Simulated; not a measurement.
# The cluster WO₂− (doublet): reading failed and doubtful runs

2 inputs were typed for the cluster WO₂− (doublet). Each is run as it stands; the log then has to tell whether the result can be used.

Method: the settings change from run to run; program: unnamed code, Gaussian basis.

1 further run of the same task is left out (for a known fault of the program). Runs told in other sessions of the task aren't counted.

### Step 1. The molecule

The structure was relaxed beforehand with PBE0-D4 in a triple-zeta def2 set. W takes a core potential in def2 sets; no spin-orbit term is included.

3 atoms, charge -1, spin multiplicity 2.

Atoms are counted from 1 here; the program's logs count them from 0.

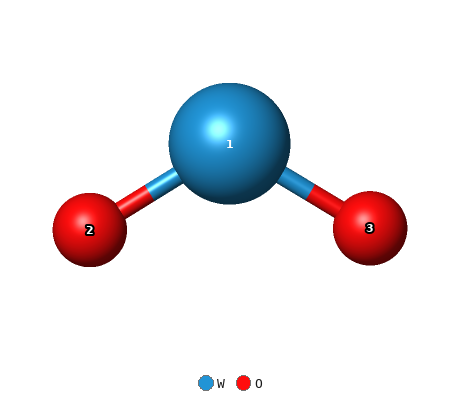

The geometry (tungsten blue, oxygen red); atoms are numbered from 1 in the order of the file.

### Step 2. Try 1

The input, in.yaml:

```yaml
crystal:
  periodic: [false, false, false]
  atoms:
    - {symbol: W, position_ang: [-0.353300, 0.485390, -0.018811]}
    - {symbol: O, position_ang: [-1.016813, -1.108704, 0.078396]}
    - {symbol: O, position_ang: [1.370113, 0.623324, -0.059585]}
basis:
  gaussian: {orbitals: def2-SVPD, fitting: {mean_field: def2-universal-jkfit}}
total_charge: -1
magnetization: {spin_polarized: true, initial_magnetization: 7}
hamiltonian: {xc: {name: PBE-QIDH}}
output: {forces: true}
```

The run is started by

```console
dft run in.yaml --threads 4 --pin off --events-out ev --progress --plain --max-ram 3916MiB
```

The program printed:

```text
Functional definition: PBE-QIDH
  name "PBE-QIDH"
  cite "Brémond, Sancho-García, Pérez-Jiménez & Adamo, J. Chem. Phys. 141, 031101 (2014) doi:10.1063/1.4890314"
  cite "Perdew, Burke & Ernzerhof, Phys. Rev. Lett. 77, 3865 (1996) doi:10.1103/PhysRevLett.77.3865"
  parameter a = 3^(-1/3)
  parameter c = 1/3
  exchange = (1 - a)*pbe_x + a*exact_x
  correlation = (1 - c)*pbe_c + c*(mp2_os + mp2_ss)
381 factors; integrals over basis functions are off by at most 1.5e-1 eV
mean field evaluation 1: about -5886.4813 eV, gradient 1.8e1 eV
mean field evaluation 2: about -5886.4805 eV, gradient 1.8e1 eV
mean field evaluation 4: about -5888.9776 eV, gradient 2.6e0 eV
mean field evaluation 8: about -5889.1122 eV, gradient 1.6e-1 eV
mean field evaluation 16: about -5889.1150 eV, gradient 1.5e-2 eV
mean field evaluation 32: about -5891.4652 eV, gradient 6.7e-2 eV
mean field evaluation 64: about -5891.4425 eV, gradient 1.8e0 eV
mean field evaluation 96: about -5891.4585 eV, gradient 1.0e0 eV
mean field -5891.46538393 eV, -216.5073594809 hartree, gradient 4.0e-9 eV, S^2 15.759787; 8 other end points of the search recorded, 0 dependent functions left out
2 core orbitals not correlated: weight in the atoms' cores, before any rotation towards them, 1.000 or more for the frozen orbitals, at most 0.000 for the correlated occupied ones
reference -5891.46539553 eV, -216.5073599069 hartree; 17, 10 occupied and 62, 69 virtual orbitals, 381 factors
second order -16.28669926 eV of doubles, -0.00000000 eV of singles
the calculation of the forces begins
Total energy: -5896.89429528 eV, -216.7068682930 hartree
Atom 0 at    -0.353300     0.485390    -0.018811 Å, force    -6.943677     9.539699    -0.369708 eV/Å
Atom 1 at    -1.016813    -1.108704     0.078396 Å, force    -4.874859   -10.826475     0.667352 eV/Å
Atom 2 at     1.370113     0.623324    -0.059585 Å, force    11.818535     1.286776    -0.297643 eV/Å
Dipole moment:     0.119415    -0.164061     0.006358 e Å
```

It took 14 s on 4 threads of Arm Neoverse V1, shared host.

What is wrong: The run converged, but a converged run isn't a right one. The spin is set far too high for this molecule. It asks for 7 unpaired electrons; the ground state has 1. Its energy belongs to an excited spin state, not the ground state. Cure: set initial_magnetization back to that of the ground state.

### Step 3. Try 2

The input, in.yaml:

```yaml
crystal:
  periodic: [true, true, true]
  atoms:
    - {symbol: W, position_ang: [-0.353300, 0.485390, -0.018811]}
    - {symbol: O, position_ang: [-1.016813, -1.108704, 0.078396]}
    - {symbol: O, position_ang: [1.370113, 0.623324, -0.059585]}
basis:
  gaussian: {orbitals: def2-SVPD}
total_charge: -2
hamiltonian: {xc: {name: r2SCAN0}}
```

Launched as before.

The program printed:

```text
Error: YAML parse error: error: line 2 column 3: crystal: missing field `lattice` (a structure is typed as `lattice` and `atoms`, a molecule's as `atoms` in Å alone, or read from a run's directory, `checkpoint`)
 --> <input>:2:3
  |
1 | crystal:
2 |   periodic: [true, true, true]
  |   ^ crystal: missing field `lattice` (a structure is typed as `lattice` and `atoms`, a molecule's as `atoms` in Å alone, or read from a run's directory, `checkpoint`)
3 |   atoms:
4 |     - {symbol: W, position_ang: [-0.353300, 0.485390, -0.018811]}
  |
```

Wall time 0.05 s (4 threads of Arm Neoverse V1, shared host).

What is wrong: Refused before any calculation. The molecule is marked periodic without a cell. It also asks for charge -2 and multiplicity 1, another species or state than the molecule above. To mend it, set periodic to false, or give a lattice, and set charge and spin to those of the species named.

### Step 4. Summary

| try | level | ended | cause | time |
| --- | --- | --- | --- | --- |
| 1 | PBE-QIDH/def2-SVPD | converged | the spin is set far too high for this molecule | 14 s |
| 2 | r2SCAN0/def2-SVPD | refused | the molecule is marked periodic without a cell | 0.05 s |

In words: 1 converged, 1 refused. A refusal costs next to no computing time. The dangerous case is the input that converges on a wrong geometry, charge, spin, basis or grid: often only a look at the input shows it.
